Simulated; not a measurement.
# Polarisability and absorbance of two-dimensional CdBrCl (model structure)

Wanted: the polarisability per area and the absorbance of a CdBrCl (model structure) sheet. The structure is a model built here, which may or may not match a known phase.

Method: DFT, PBE, plane-wave PAW, default files, scalar-relativistic, independent-particle optical response without local fields.

### Step 1. Set-up

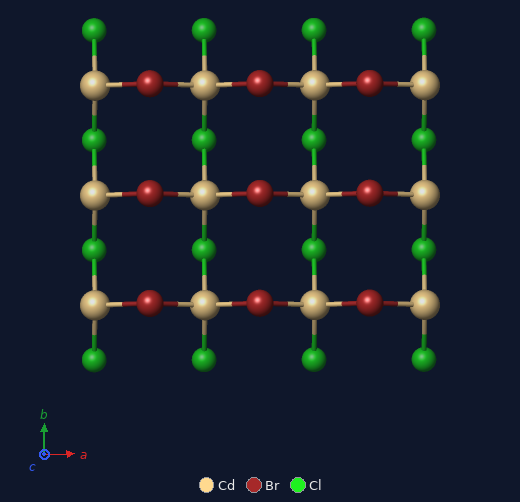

The starting structure, seen from above (cadmium orange, bromine red, chlorine green). 3×3×1 cells are drawn. Some periodic images of atoms are drawn too.

The cell holds 3 atoms: 1 Cd, 1 Br and 1 Cl. Cell: a = 4.307 Å, b = 4.304 Å, c = 29.704 Å, α = 90.0°, β = 90.0°, γ = 89.9°. The Cl of the upper face replaced by Br in a single layer of CdCl2. Vacuum lies along c. The height across the vacuum is the one that the program set for its solve, not the one typed.

### Step 2. Relaxation

Spectra hang on bond lengths, so the cell is first brought to its minimum.

This step: DFT, PBE, plane-wave PAW, default files, scalar-relativistic, relaxation.

input.yaml reads:

```yaml
crystal:
  lattice:
    - [4.30688265, 0.0, 0.0]
    - [0.00685821, 4.30353311, 0.0]
    - [0.0, 0.0, 18.82076046]
  atoms:
    - { symbol: Cd, position: [0.00858746, 0.49800599, 0.5001266] }
    - { symbol: Br, position: [0.50758646, 0.51474692, 0.57842594] }
    - { symbol: Cl, position: [0.0, 0.0, 0.42157406] }
  periodic: [true, true, false]
kpoints:
  mp_grid: { grid: [5, 5, 1] }
scf:
  occupations: { method: fermi_dirac, width: 0.05 }
hamiltonian:
  xc: pbe
  pseudopotentials: { kind: paw }
output:
  forces: true
  stress: true
relax:
  f_tol: 0.02
  max_steps: 50
  cell: {}
```

Run with:

```console
> dft run input.yaml --threads 4 --pin off --max-ram 8192MiB --backend cpu --events-out ev --progress --plain --runs-dir out
```

Numbers of over 12 decimals in the logs are rounded to 6 here.

Output:

```text
Warning: crystal.periodic: the lattice vector that does not repeat stood 0.000° off the slab's normal, 18.821 Å along it as the deck builds it. The run solves the slab on a vector along the normal, 29.704 Å long, with every atom where it was (on the deck's vector they left 15.87 Å outside them, and the widest stretch free of ions among them is 1.48 Å). A fractional position that the run reports is one of the run's ce [...]
crystal.periodic: the lattice vector that does not repeat stood 0.000° off the slab's normal, 18.821 Å along it as the deck builds it. The run solves the slab on a vector along the normal, 29.704 Å long, with every atom where it was (on the deck's vector they left 15.87 Å outside them, and the widest stretch free of ions among them is 1.48 Å). A fractional position that the run reports is one of the run's cell, which [...]
Engine: dft, aarch64-unknown-linux-gnu
Pseudopotentials: kind: paw
Pseudopotential: Cd, paw, valence charge 20, recommended cutoff 420 eV (normal), Cd.paw
Pseudopotential: Br, paw, valence charge 7, recommended cutoff 420 eV (normal), Br.paw
Pseudopotential: Cl, paw, valence charge 7, recommended cutoff 420 eV (normal), Cl.paw
Functional definition: PBE
  parameter kappa = 0.804
  parameter beta = 0.066725
  exchange = pbe_x(kappa = kappa, mu = beta*pi^2/3)
  correlation = pbe_c(beta = beta)
Crystal: 3 atoms, lattice volume = 550.561 Å³
Basis set: ecut = 420 eV, 10691 PW (Γ), exchange–correlation on 60×60×400 points (8 copies of the dense FFT grid, shifted against one another)
Bands: 21, of which v1, the nominal top of the filled ones, is band 17 counted from 1 (16 counted from 0)
Symmetry: 1 space group operations
Space group: P1 (ITA 1), of the structure as read, at distance tolerance 8.2e-5 Å
k-points: 13 of 25 (time reversal used)
Non-local potential: Cd, projectors of the file, l = 0: 3, l = 1: 2, l = 2: 2, l = 3: 1
Non-local potential: Br, projectors of the file, l = 0: 2, l = 1: 2, l = 2: 2
Non-local potential: Cl, projectors of the file, l = 0: 2, l = 1: 2, l = 2: 2
PAW form: soft (Blöchl's): semilocal exchange-correlation on the pseudo side does not see the compensation charge
PAW one-centre angular grid: Cd, 590 points (default); XC on 64 Gauss nodes
PAW one-centre angular grid: Br, 110 points (default); XC on 64 Gauss nodes
PAW one-centre angular grid: Cl, 110 points (default); XC on 64 Gauss nodes
Initial density: superposition of atomic densities (neutral atoms: chi_scale 0, normalization atom), corrected by the library's trained network
Initial wavefunctions: pseudopotential atomic-orbital guess
Functional: x = pbe(κ = 0.804, μ = 0.219515), c = pbe(β = 0.066725)
SCF iter   1: F=—  HF=-12119.936340 eV  |F-HF|=—  |Δ(HF+E_count)|=         —  Δρ=3.88e-4  dr2=3.29e-3  ethr=1.77e-3  ⟨swp⟩=13.8  Hψ=2097  notcnv=0
preconditioner: auto → Resta (q_TF=auto, 1.715 Å⁻¹)  ε∞=1.5  [insulator: Δε(μ)=3.156 eV  Ē_g=11.560 eV  σ=0.050 eV  W_gap=1.00  n_scr=52 (ndim 8)  ℏωp=8.1 eV  f_vac=0.795  D(μ)=0.00/eV (n_scr^D=0)  ε∞_Penn≈1.5  vacuum switching on, ρ_ref=9.7e-3 e/Å³]
SCF iter   2: F=—  HF=-12119.938692 eV  |F-HF|=—  |Δ(HF+E_count)|=   2.35e-3  Δρ=2.65e-4  dr2=1.18e-3  ethr=9.66e-6  ⟨swp⟩=3.9  Hψ=872  notcnv=0
SCF iter   3: F=—  HF=-12119.938624 eV  |F-HF|=—  |Δ(HF+E_count)|=   6.77e-5  Δρ=1.17e-4  dr2=1.08e-4  ethr=3.49e-6  ⟨swp⟩=2.2  Hψ=347  notcnv=0
SCF iter   4: F=—  HF=-12119.939034 eV  |F-HF|=—  |Δ(HF+E_count)|=   4.10e-4  Δρ=9.68e-5  dr2=7.65e-5  ethr=3.18e-7  ⟨swp⟩=3.7  Hψ=711  notcnv=0
SCF iter   5: F=—  HF=-12119.938921 eV  |F-HF|=—  |Δ(HF+E_count)|=   1.13e-4  Δρ=2.30e-5  dr2=3.71e-6  ethr=2.25e-7  ⟨swp⟩=2.5  Hψ=417  notcnv=0
SCF iter   6: F=—  HF=-12119.938932 eV  |F-HF|=—  |Δ(HF+E_count)|=   1.04e-5  Δρ=4.44e-6  dr2=1.72e-7  ethr=1.09e-8  ⟨swp⟩=2.8  Hψ=516  notcnv=0
SCF iter   7: F=-12119.938932 eV  HF=-12119.938932 eV  |F-HF|=5.74e-9  |Δ(HF+E_count)|=   9.52e-8  Δρ=1.94e-6  dr2=2.12e-8  ethr=2.94e-10  ⟨swp⟩=6.5  Hψ=1194  notcnv=0
SCF 1 converged in 7 iterations: F = -12119.938932 eV  dr2 = 2.12e-8
  greatest PAW one-centre occupation: 1.000 electrons in one spin orbital (limit 2), on the Cd atom at site 0 (counted from 0), in its partial waves of l = 0
relax step   1: F+E_penalty+E_count = -12119.93893189 eV  Δ(F+E_penalty+E_count) = +0.000e0 eV  max|allowed force component| = 7.517e-1 eV/Å  Δτ_max = 0.0000 Å  P = -0.680 N/m  Ω = 550.561 Å³  fix = [c, alpha, beta]  reactions: c +0.000 N/m; alpha +0.000, beta +0.000 N/m/rad  (7 SCF iters, dr2 threshold 1.00e-7 eV, accepted)
Crystal: 3 atoms, lattice volume = 542.721 Å³
Basis set: ecut = 420 eV, 10543 PW (Γ), exchange–correlation on 60×60×400 points (8 copies of the dense FFT grid, shifted against one another)
Initial density: handed on by an earlier stage of this run
Initial wavefunctions: those handed on with the density
iter 1 solved again at ethr=2.82e-4 eV; its pass at ethr=3.10e-3 eV (dr2=9.58e-2 eV) is discarded
SCF iter   1: F=—  HF=-12120.010163 eV  |F-HF|=—  |Δ(HF+E_count)|=         —  Δρ=1.62e-3  dr2=9.42e-2  ethr=2.82e-4  ⟨swp⟩=2.1  Hψ=1926  notcnv=0
preconditioner: auto → Resta (q_TF=auto, 1.719 Å⁻¹)  ε∞=1.5  [insulator: Δε(μ)=3.196 eV  Ē_g=11.634 eV  σ=0.050 eV  W_gap=1.00  n_scr=52 (ndim 8)  ℏωp=8.1 eV  f_vac=0.795  D(μ)=0.00/eV (n_scr^D=0)  ε∞_Penn≈1.5  vacuum switching on, ρ_ref=9.8e-3 e/Å³]
SCF iter   2: F=—  HF=-12119.992135 eV  |F-HF|=—  |Δ(HF+E_count)|=   1.80e-2  Δρ=1.52e-3  dr2=2.81e-2  ethr=2.77e-4  ⟨swp⟩=5.4  Hψ=767  notcnv=0
SCF iter   3: F=—  HF=-12119.986159 eV  |F-HF|=—  |Δ(HF+E_count)|=   5.98e-3  Δρ=5.69e-4  dr2=1.57e-3  ethr=8.25e-5  ⟨swp⟩=3.2  Hψ=487  notcnv=0
SCF iter   4: F=—  HF=-12119.985889 eV  |F-HF|=—  |Δ(HF+E_count)|=   2.70e-4  Δρ=1.29e-4  dr2=1.21e-4  ethr=4.61e-6  ⟨swp⟩=2.0  Hψ=461  notcnv=0
SCF iter   5: F=—  HF=-12119.985820 eV  |F-HF|=—  |Δ(HF+E_count)|=   6.93e-5  Δρ=4.96e-5  dr2=1.01e-5  ethr=3.56e-7  ⟨swp⟩=2.7  Hψ=484  notcnv=0
SCF iter   6: F=—  HF=-12119.985823 eV  |F-HF|=—  |Δ(HF+E_count)|=   3.62e-6  Δρ=1.83e-5  dr2=2.41e-6  ethr=2.98e-8  ⟨swp⟩=3.2  Hψ=597  notcnv=0
SCF iter   7: F=-12119.985822 eV  HF=-12119.985823 eV  |F-HF|=9.44e-8  |Δ(HF+E_count)|=   6.28e-7  Δρ=5.28e-6  dr2=1.95e-7  ethr=8.82e-10  ⟨swp⟩=4.8  Hψ=1372  notcnv=0
SCF 2 converged in 7 iterations: F = -12119.985822 eV  dr2 = 1.95e-7
relax step   2: F+E_penalty+E_count = -12119.98582246 eV  Δ(F+E_penalty+E_count) = -4.689e-2 eV  max|allowed force component| = 2.614e-1 eV/Å  Δτ_max = 0.0860 Å  P = -0.338 N/m  Ω = 542.721 Å³  energy of the carried Pulay correction = +1.994e-4 eV  fix = [c, alpha, beta]  reactions: c +0.000 N/m; alpha +0.000, beta -0.000 N/m/rad  (7 SCF iters, dr2 threshold 3.00e-7 eV, accepted)
Crystal: 3 atoms, lattice volume = 537.802 Å³
Basis set: ecut = 420 eV, 10451 PW (Γ), exchange–correlation on 60×60×400 points (8 copies of the dense FFT grid, shifted against one another)
iter 1 solved again at ethr=1.55e-5 eV; its pass at ethr=3.10e-3 eV (dr2=5.27e-3 eV) is discarded
SCF iter   1: F=—  HF=-12119.996926 eV  |F-HF|=—  |Δ(HF+E_count)|=         —  Δρ=4.95e-4  dr2=5.31e-3  ethr=1.55e-5  ⟨swp⟩=2.0  Hψ=1877  notcnv=0
preconditioner: auto → Resta (q_TF=auto, 1.722 Å⁻¹)  ε∞=1.5  [insulator: Δε(μ)=2.950 eV  Ē_g=11.646 eV  σ=0.050 eV  W_gap=1.00  n_scr=52 (ndim 8)  ℏωp=8.2 eV  f_vac=0.794  D(μ)=0.00/eV (n_scr^D=0)  ε∞_Penn≈1.5  vacuum switching on, ρ_ref=9.8e-3 e/Å³]
SCF iter   2: F=—  HF=-12119.995899 eV  |F-HF|=—  |Δ(HF+E_count)|=   1.03e-3  Δρ=3.89e-4  dr2=1.54e-3  ethr=1.55e-5  ⟨swp⟩=3.1  Hψ=516  notcnv=0
SCF iter   3: F=—  HF=-12119.995623 eV  |F-HF|=—  |Δ(HF+E_count)|=   2.76e-4  Δρ=1.63e-4  dr2=1.26e-4  ethr=4.54e-6  ⟨swp⟩=2.6  Hψ=409  notcnv=0
SCF iter   4: F=—  HF=-12119.995469 eV  |F-HF|=—  |Δ(HF+E_count)|=   1.53e-4  Δρ=4.07e-5  dr2=8.90e-6  ethr=3.71e-7  ⟨swp⟩=2.1  Hψ=425  notcnv=0
SCF iter   5: F=—  HF=-12119.995470 eV  |F-HF|=—  |Δ(HF+E_count)|=   4.61e-7  Δρ=1.12e-5  dr2=5.23e-7  ethr=2.62e-8  ⟨swp⟩=2.8  Hψ=489  notcnv=0
SCF iter   6: F=-12119.995470 eV  HF=-12119.995470 eV  |F-HF|=2.37e-8  |Δ(HF+E_count)|=   2.84e-7  Δρ=3.25e-6  dr2=5.31e-8  ethr=8.82e-10  ⟨swp⟩=6.0  Hψ=1142  notcnv=0
SCF 3 converged in 6 iterations: F = -12119.995470 eV  dr2 = 5.31e-8
relax step   3: F+E_penalty+E_count = -12119.99546998 eV  Δ(F+E_penalty+E_count) = -9.648e-3 eV  max|allowed force component| = 4.481e-2 eV/Å  Δτ_max = 0.0274 Å  P = -0.341 N/m  Ω = 537.802 Å³  energy of the carried Pulay correction = +3.265e-4 eV  fix = [c, alpha, beta]  reactions: c -0.000 N/m; alpha -0.000, beta +0.000 N/m/rad  (6 SCF iters, dr2 threshold 3.00e-7 eV, accepted)
[...]
relax step   4: F+E_penalty+E_count = -12120.00515442 eV  Δ(F+E_penalty+E_count) = -9.684e-3 eV  max|allowed force component| = 9.557e-2 eV/Å  Δτ_max = 0.0471 Å  P = -0.213 N/m  Ω = 523.666 Å³  energy of the carried Pulay correction = +7.003e-4 eV  fix = [c, alpha, beta]  reactions: c -0.000 N/m; alpha +0.000, beta +0.000 N/m/rad  (6 SCF iters, dr2 threshold 3.00e-7 eV, accepted)
[...]
relax step   5: F+E_penalty+E_count = -12120.00836556 eV  Δ(F+E_penalty+E_count) = -3.211e-3 eV  max|allowed force component| = 5.318e-2 eV/Å  Δτ_max = 0.0218 Å  P = -0.054 N/m  Ω = 513.347 Å³  energy of the carried Pulay correction = +9.816e-4 eV  fix = [c, alpha, beta]  reactions: c +0.000 N/m; alpha -0.000, beta -0.000 N/m/rad  (6 SCF iters, dr2 threshold 3.00e-7 eV, accepted)
[...]
relax step   6: F+E_penalty+E_count = -12120.00874260 eV  Δ(F+E_penalty+E_count) = -3.770e-4 eV  max|allowed force component| = 3.194e-3 eV/Å  Δτ_max = 0.0062 Å  P = -0.013 N/m  Ω = 511.549 Å³  energy of the carried Pulay correction = +1.031e-3 eV  fix = [c, alpha, beta]  reactions: c -0.000 N/m; alpha +0.000, beta -0.000 N/m/rad  (5 SCF iters, dr2 threshold 1.77e-7 eV, accepted)
Initial wavefunctions: pseudopotential atomic-orbital guess (no wavefunctions were taken with the density)
iter 1 solved again at ethr=9.16e-6 eV; its pass at ethr=3.10e-3 eV (dr2=3.12e-3 eV) is discarded
SCF iter   1: F=—  HF=-12120.007668 eV  |F-HF|=—  |Δ(HF+E_count)|=         —  Δρ=5.48e-5  dr2=2.59e-6  ethr=9.16e-6  ⟨swp⟩=3.5  Hψ=2855  notcnv=0
eigensolver tolerance schedule: the retry pair's looser diagonalisation over-reported the residual by 1203.89 of it (diagonalisation noise at an unbounded share of the residual, at the tolerance the schedule requests for it); recorded, not acted on — ethr = c·dr2/N_el stays at c = 1.0e-1
preconditioner: auto → Resta (q_TF=auto, 1.736 Å⁻¹)  ε∞=1.5  [insulator: Δε(μ)=3.013 eV  Ē_g=11.694 eV  σ=0.050 eV  W_gap=1.00  n_scr=48 (ndim 8)  ℏωp=8.4 eV  f_vac=0.789  D(μ)=0.00/eV (n_scr^D=0)  ε∞_Penn≈1.5  vacuum switching on, ρ_ref=9.9e-3 e/Å³]
SCF iter   2: F=—  HF=-12120.007666 eV  |F-HF|=—  |Δ(HF+E_count)|=   2.17e-6  Δρ=2.48e-5  dr2=7.31e-7  ethr=7.60e-9  ⟨swp⟩=3.8  Hψ=756  notcnv=0
SCF iter   3: F=—  HF=-12120.007666 eV  |F-HF|=—  |Δ(HF+E_count)|=   6.65e-7  Δρ=8.97e-6  dr2=9.00e-8  ethr=2.15e-9  ⟨swp⟩=2.1  Hψ=374  notcnv=0
SCF iter   4: F=—  HF=-12120.007666 eV  |F-HF|=—  |Δ(HF+E_count)|=   8.35e-8  Δρ=1.24e-6  dr2=7.31e-9  ethr=2.65e-10  ⟨swp⟩=3.0  Hψ=575  notcnv=0
SCF iter   5: F=—  HF=-12120.007666 eV  |F-HF|=—  |Δ(HF+E_count)|=  3.53e-10  Δρ=4.96e-7  dr2=7.61e-10  ethr=2.15e-11  ⟨swp⟩=2.7  Hψ=462  notcnv=0
SCF iter   6: F=—  HF=-12120.007666 eV  |F-HF|=—  |Δ(HF+E_count)|=  4.33e-10  Δρ=2.02e-7  dr2=2.07e-10  ethr=2.24e-12  ⟨swp⟩=2.9  Hψ=471  notcnv=0
SCF iter   7: F=-12120.007666 eV  HF=-12120.007666 eV  |F-HF|=4.00e-11  |Δ(HF+E_count)|=  6.37e-11  Δρ=5.70e-8  dr2=1.33e-11  ethr=1.00e-12  ⟨swp⟩=7.2  Hψ=1756  notcnv=0
SCF 7 converged in 7 iterations: F = -12120.007666 eV  dr2 = 1.33e-11
relax step   7: F+E_penalty+E_count = -12120.00766632 eV  Δ(F+E_penalty+E_count) = +1.076e-3 eV  max|allowed force component| = 3.187e-3 eV/Å  Δτ_max = 0.0000 Å  P = -0.013 N/m  Ω = 511.549 Å³  fix = [c, alpha, beta]  reactions: c +0.000 N/m; alpha -0.000, beta -0.000 N/m/rad  stress off target by 2.49e-2 N/m on what of the cell is left free  SCF on the basis re-selected at this cell (its energy is not comparable with the rows above)  (7 SCF iters)
basis re-selected at this cell: Δ(F+E_penalty+E_count) = +1.076e-3 eV, ΔP = -0.000 N/m vs the last step (what re-selecting the basis moved, of the pressure what is left beyond the Pulay correction that the steps carried, after the strain that the cell walked since its last selection, with what the two solves' SCF thresholds leave and, on support functions, any second-order correction that the steps lacked; it is no m [...]
SCF converged after 7 iterations
Free energy (F): -12120.007666 eV
Harris-Foulkes:  -12120.007666 eV  (|F-HF|=4.00e-11)
Internal energy: -12120.007666 eV  (E = F + TS)
E sigma→0 (E₀):  -12120.007666 eV
Fermi energy:    -5.725580 eV
--- Per-component energies (eV) ---
  E_band       = -957.509002
  E_kinetic    = 797.149984
  E_local      = -42236.058975  (includes V_loc(G=0)·N_el)
  E_nonlocal   = 133.420370
  E_hartree    = 20671.606746
  E_xc         = -546.460111
  E_vxc        = -444.608315  (∫ρ·V_xc dr)
  E_paw        = -6990.506795  (= ΣΔE_a)
  E_vpaw       = -550.625782  (= ΣTr[D̂ρ^β])
  E_aug_tail   = 0.000104  (compensation charges beyond the density's cutoff)
  E_ewald      = 16050.841011
  E_smearing   = -0.000000  (= −TS)
  E_closure    = 0.000000  (closes the sum)
  Σ components = -12120.007666   (vs F -12120.007666, Δ=0.00e0)
--- Forces (eV/Å), atoms counted from 1 ---
  atom   1  Cd    -0.00039450    -0.00057320    -0.00318692
  atom   2  Br     0.00020264     0.00066333     0.00194980
  atom   3  Cl     0.00019754    -0.00008954     0.00123737
  max |Σ_I F_I| component: 5.68e-6 eV/Å
--- 2D stress c σ (N/m, compression-positive) ---
       -0.024937      -0.000555       0.000000
       -0.000555      -0.000316       0.000000
        0.000000       0.000000      -0.000000
  P = ½ c Tr σ = -0.0126 N/m
--- Relaxed structure (6 steps of the walk, 6 accepted, 1 SCFs on fresh bases) ---
  F+E_penalty+E_count = -12120.00766632 eV   max|allowed force component| = 3.187e-3 eV/Å   (the final SCF, on the basis selected at the relaxed cell)
  cell:  # Å, volume = 511.5493 Å³
    - [4.209143, -0.000595428, 0]
    - [0.00610761, 4.091445, 0]
    - [0, 0, 29.704143]
  atoms:
    - { symbol: Cd, position: [0.00546726, 0.504506, 0.315312] }
    - { symbol: Br, position: [0.505430, 0.503823, 0.369125] }
    - { symbol: Cl, position: [0.005277, 0.00442374, 0.266054] }
```

Wall time 24 s (4 threads of Arm Neoverse V1, shared host); peak memory 0.75 GiB.

With the open boundary the program solves in a cell lengthened to 29.7 Å along the normal; volumes below are of that cell.

Step by step:

| step | energy less that of the first step (eV) | largest force component (eV/Å) | volume (Å³) |
| --- | --- | --- | --- |
| 1 | 0.0000 | 0.7517 | 550.56 |
| 2 | -0.0469 | 0.2614 | 542.72 |
| 3 | -0.0565 | 0.0448 | 537.80 |
| 4 | -0.0662 | 0.0956 | 523.67 |
| 5 | -0.0694 | 0.0532 | 513.35 |
| 6 | -0.0698 | 0.0032 | 511.55 |
| 7* | -0.0687 | 0.0032 | 511.55 |

Relaxation steps marked * repeat the geometry before them on a plane-wave basis chosen anew for their cell, so energy and pressure can jump there.

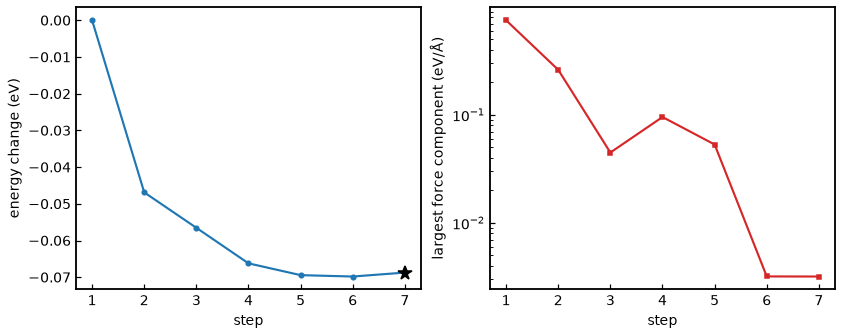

Energy and largest force along the relaxation. Stars mark steps on a basis chosen anew.

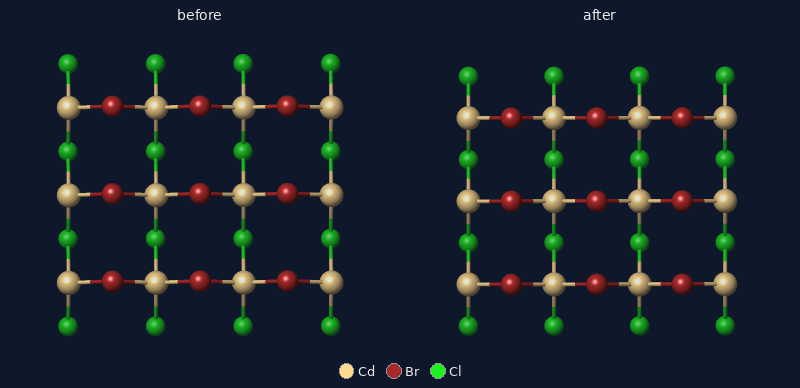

Before and after, at one scale.

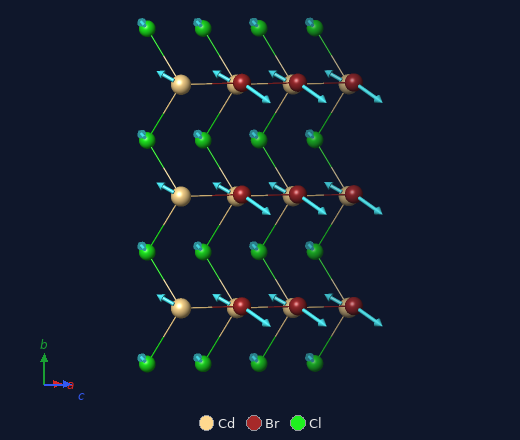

Displacements in the relaxation, exaggerated, measured against the changing cell; the longest in the cell stands for 0.09 Å. 3×3×1 cells are drawn. Some periodic images of atoms are drawn too.

| cell as run | before | after | change |
| --- | --- | --- | --- |
| a (Å) | 4.307 | 4.209 | -2.3 % |
| b (Å) | 4.304 | 4.091 | -4.9 % |
| γ (°) | 89.91 | 89.92 | +0.0 % |

The atoms that moved most (Å, along periodic axes as changes of fractional coordinates times the final cell, across vacuum about the mean position):

| atom | dx | dy | dz | length |
| --- | --- | --- | --- | --- |
| Br2 | -0.009 | -0.045 | 0.078 | 0.090 |
| Cd1 | -0.013 | 0.027 | -0.047 | 0.055 |
| Cl3 | 0.022 | 0.018 | -0.031 | 0.043 |

Final coordinates:

```
Cd Br Cl
1.0
     4.20914   -0.00060    0.00000
     0.00611    4.09145    0.00000
     0.00000    0.00000   29.70414
Cd Br Cl
1 1 1
Direct
  0.00547 0.50451 0.31531
  0.50543 0.50382 0.36913
  0.00528 0.00442 0.26605
```

The relaxation ends with a largest force component of 0.0032 eV/Å.

(Part 1 of 2 ends here.)

[Logs are printed without paths, hosts, clocks, repeated set-up lines and the standing remarks that a program may print on its own settings, such as how far it seeks lower states.]

[Hosts, paths, dates, database ids (printed as entryN), source tags and the programs' standing remarks are cut or masked in the printed files.]
